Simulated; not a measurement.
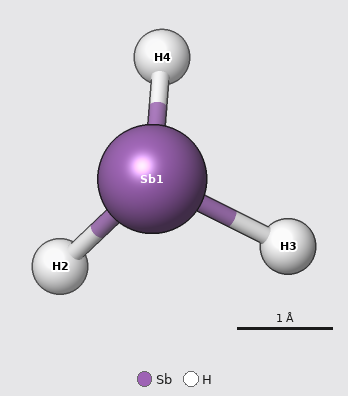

*The starting structure (ball-and-stick view, seen at a tilt; atoms are numbered from 1 in the order of the input). Sticks mark near contacts.*

Geometry relaxation of SbH3

System: SbH3.
Method: RKS PBE0-D4/def2-TZVP.

Figures and captions count atoms from 1; the log counts them from 0 in places.

Input
```yaml
crystal:
  periodic: [false, false, false]
  atoms:
    - {symbol: Sb, position_ang: [-0.283002, 0.585967, 1.867029]}
    - {symbol: H, position_ang: [1.116919, -0.385908, 1.929735]}
    - {symbol: H, position_ang: [-1.294553, -0.779328, 1.724140]}
    - {symbol: H, position_ang: [-0.426562, 0.574620, 3.574559]}
basis:
  gaussian: {orbitals: def2-TZVP}
hamiltonian: {xc: pbe0, dispersion: d4}
relax: {f_tol: 0.005, max_steps: 200}
```

Run on 4 threads of Intel Xeon, 31 GiB of memory available, shared host.

Command:
```bash
dft run in.yaml --threads 4 --pin off --events-out ev --progress --plain --max-ram 9574MiB
```

Output
```
Functional definition: PBE0
  name "PBE0"
  cite "Adamo & Barone, J. Chem. Phys. 110, 6158 (1999) doi:10.1063/1.478522"
  cite "Perdew, Burke & Ernzerhof, Phys. Rev. Lett. 77, 3865 (1996) doi:10.1103/PhysRevLett.77.3865"
  parent pbe
  parameter a = 0.25
  parameter kappa = 0.804
  parameter beta = 0.06672455060314922
  exchange = (1 - a)*pbe_x(kappa = kappa, mu = beta*pi^2/3) + a*exact_x
  correlation = pbe_c(beta = beta)
573 factors; their error is unknown
mean field evaluation 1: about -6585.5809 eV, gradient 8.2e0 eV
mean field evaluation 2: about -6585.6949 eV, gradient 6.5e0 eV
mean field evaluation 4: about -6585.7883 eV, gradient 2.1e-1 eV
mean field evaluation 8: about -6585.9687 eV, gradient 1.1e-2 eV
mean field -6585.96866788 eV, -242.0298844147 hartree, gradient 3.9e-5 eV, S^2 0.000000; 0 other end points of the search recorded, 0 dependent functions left out
the calculation of the forces begins
reference -6585.96869496 eV, -242.0298854097 hartree; 13, 13 occupied and 55, 55 virtual orbitals, 573 factors
relax step   1: F+E_penalty+E_count = -6586.00300300 eV  Δ(F+E_penalty+E_count) = +0.000e0 eV  max|allowed force component| = 8.867e-2 eV/Å  Δτ_max = 0.0000 Å  (22 SCF iters, accepted)
these checks for a lower state are left out or cut short: starts, cluster_reference, orbital_swaps, neighbouring_geometries, increment
573 factors; their error is unknown
mean field evaluation 16: about -6585.7882 eV, gradient 1.3e-3 eV
mean field -6585.96847599 eV, -242.0298773630 hartree, gradient 2.0e-5 eV, S^2 0.000000; 0 other end points of the search recorded, 0 dependent functions left out
the calculation of the forces begins
reference -6585.96850309 eV, -242.0298783588 hartree; 13, 13 occupied and 55, 55 virtual orbitals, 573 factors
relax step   2: F+E_penalty+E_count = -6586.00283539 eV  Δ(F+E_penalty+E_count) = +1.676e-4 eV  max|allowed force component| = 7.776e-2 eV/Å  Δτ_max = 0.0138 Å  (27 SCF iters, rejected (line search))
these checks for a lower state are left out or cut short: starts, cluster_reference, orbital_swaps, neighbouring_geometries, increment
573 factors; their error is unknown
mean field -6585.96920579 eV, -242.0299041827 hartree, gradient 2.1e-5 eV, S^2 0.000000; 0 other end points of the search recorded, 0 dependent functions left out
the calculation of the forces begins
reference -6585.96923288 eV, -242.0299051782 hartree; 13, 13 occupied and 55, 55 virtual orbitals, 573 factors
relax step   3: F+E_penalty+E_count = -6586.00354981 eV  Δ(F+E_penalty+E_count) = -5.468e-4 eV  max|allowed force component| = 2.218e-3 eV/Å  Δτ_max = 0.0059 Å  (27 SCF iters, accepted)
573 factors; their error is unknown
mean field evaluation 32: about -6585.9692 eV, gradient 2.6e-4 eV
```

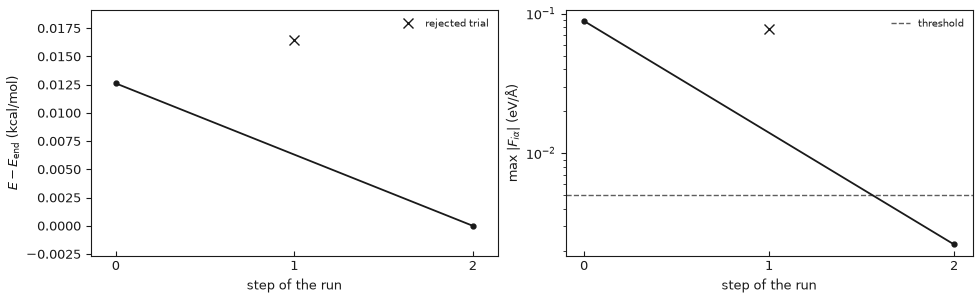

*Progress of the relaxation, step by step (the first geometry is step 0 here and step 1 in the log).*

Over 2 geometry steps the energy falls by 0.01 kcal/mol. Largest force component: 0.089 eV/Å at the start, 0.0022 eV/Å at the end. The line search rejected the trial step at point 1 (counted from 0) and went back. The largest move after the best rigid fit is that of Sb1, 0.006 Å. By element the largest moves are Sb 0.006 Å, H 0.005 Å. (Atoms are counted from 1 in the order of the input.)

```
mean field -6585.96920579 eV, -242.0299041827 hartree, gradient 2.1e-5 eV, S^2 0.000000; 1 other end points of the search recorded, 0 dependent functions left out
the calculation of the forces begins
reference -6585.96923288 eV, -242.0299051782 hartree; 13, 13 occupied and 55, 55 virtual orbitals, 573 factors
Total energy: -6586.00357689 eV, -242.0311672973 hartree
Atom 0 at    -0.283950     0.591604     1.868355 Å, force    -0.000221     0.002218    -0.001893 eV/Å
Atom 1 at     1.112884    -0.388229     1.931055 Å, force     0.001629    -0.000205     0.001063 eV/Å
Atom 2 at    -1.290300    -0.780331     1.726236 Å, force    -0.001633    -0.000741     0.000750 eV/Å
Atom 3 at    -0.425831     0.572307     3.569817 Å, force     0.000226    -0.001272     0.000080 eV/Å
Dipole moment:    -0.005615     0.053517    -0.036543 e Å
```

Trajectory as extended XYZ (Å, eV, eV/Å), 3 frames, from step=1 to step=3
```
4
Properties=species:S:1:pos:R:3:forces:R:3 step=1 energy=-6586.00300
Sb   -0.2830    0.5860    1.8670   -0.0172   0.0786   0.0743
H     1.1169   -0.3859    1.9297    0.0109  -0.0319   0.0077
H    -1.2946   -0.7793    1.7241   -0.0028  -0.0358   0.0067
H    -0.4266    0.5746    3.5746    0.0091  -0.0110  -0.0887
4
Properties=species:S:1:pos:R:3:forces:R:3 step=2 energy=-6586.00284 accepted=F
Sb   -0.2850    0.5996    1.8667    0.0138  -0.0778  -0.0268
H     1.1052   -0.3911    1.9338    0.0124   0.0302  -0.0137
H    -1.2827   -0.7807    1.7304   -0.0181   0.0261  -0.0167
H    -0.4247    0.5676    3.5646   -0.0080   0.0214   0.0572
4
Properties=species:S:1:pos:R:3:forces:R:3 step=3 energy=-6586.00355
Sb   -0.2839    0.5916    1.8684   -0.0002   0.0022  -0.0019
H     1.1129   -0.3882    1.9311    0.0016  -0.0002   0.0011
H    -1.2903   -0.7803    1.7262   -0.0016  -0.0007   0.0008
H    -0.4258    0.5723    3.5698    0.0002  -0.0013   0.0001
```

Results in brief

- outcome: converged
- total energy: −6586.0036 eV
- mean-field energy: −6585.9692 eV
- dispersion energy: −0.0343 eV
- SCF solution under orbital rotations: stable
- largest force (length of the vector) at the end: 0.003 eV/Å
- dipole moment: 0.31 D
- wall time: 0.8 s (CPU time 2.4 s)
- peak memory: 0.42 GiB
